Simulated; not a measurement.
**CeO2: density, localisation and related maps**

Input

```
crystal:
  lattice:
    - [0.0, 2.70365, 2.70365]
    - [2.70365, 0.0, 2.70365]
    - [2.70365, 2.70365, 0.0]
  atoms:
    - { symbol: Ce, position: [0.0, 0.0, 0.0], spin: 1.0 }
    - { symbol: O, position: [0.75, 0.75, 0.75] }
    - { symbol: O, position: [0.25, 0.25, 0.25] }
hamiltonian:
  xc: rpbe
  pseudopotentials: { kind: paw }
magnetization:
  spin_polarized: true
kpoints:
  mp_grid: { grid: [9, 9, 9] }
scf:
  occupations: { method: fermi_dirac, width: 0.05 }
output:
  forces: true
  stress: true
  write_density: true
  write_potential: true
  elf: true
  volumetric_format: npy
relax:
  f_tol: 0.01
  max_steps: 40
  cell: { stress_tol: 0.05 }
```

Launched as:

```sh
dft run input.yaml --threads 2 --pin off --max-ram 5632MiB --backend cpu --events-out ev --progress --plain --runs-dir out
```

Below, planes, directions and counts refer to the conventional cell (a = 5.51 Å, b = 5.51 Å, c = 5.51 Å, α = 90.00°, β = 90.00°, γ = 90.00°).

The fields are those of the relaxed geometry.

Space group Fm-3m; the SCF solution may not be the lowest one; no Hubbard U on the f states and no spin–orbit coupling; the program warned that a starting moment wasn't kept; spin-polarised, but the moments vanished.

Theory: Kohn-Sham DFT of a periodic cell, RPBE, built-in PAW.

In a PAW calculation such maps are meaningful between the atoms, not at the nuclei.

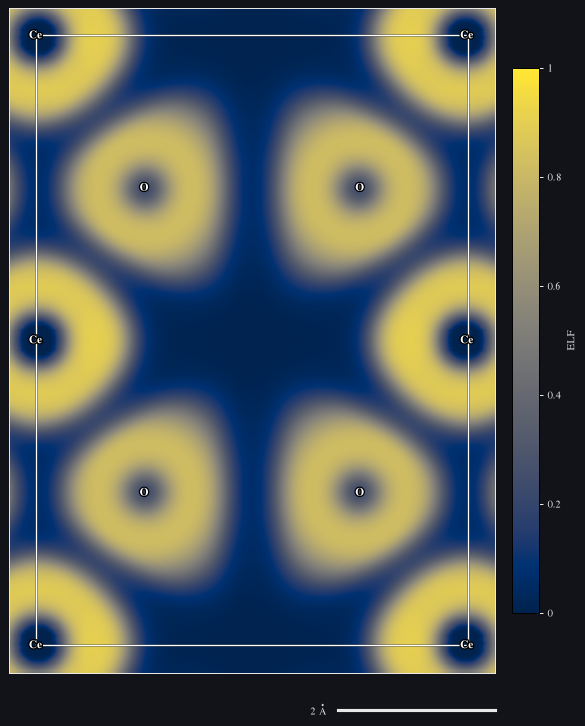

Figure 1. ELF on the (011) plane of the conventional cell.

### Describe what can be read from this map.

- The plane passes through Ce and O nuclei.
- Ce–O (2.38 Å): the ELF is about 0.25 at the midpoint; no localised pair shows between them.
- The features right at Ce lie inside the PAW spheres, where the map follows smoothed inner orbitals and isn't to be read closely.

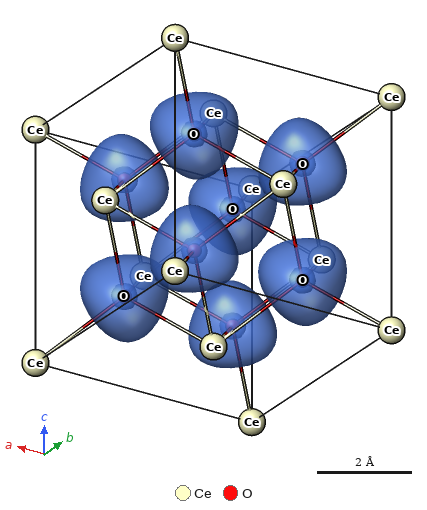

Figure 2. Isosurface of the ELF at 0.6 (blue), seen at an oblique angle. Core shells and regions of very low density are left out. Sticks mark near contacts.

### Describe the localisation domains.

At this value the surface marks out eight regions wrapped around O (the valence shell of each), counted in one cell of 12 atoms. Any copies at cell faces, edges or corners count once.

Run time: the RPBE cell relaxation behind this (3 atoms in its input) took 17 s of wall time on 2 threads of Arm Neoverse V1, with a peak memory of 0.37 GiB. The host was shared with other jobs. The program was a development build.
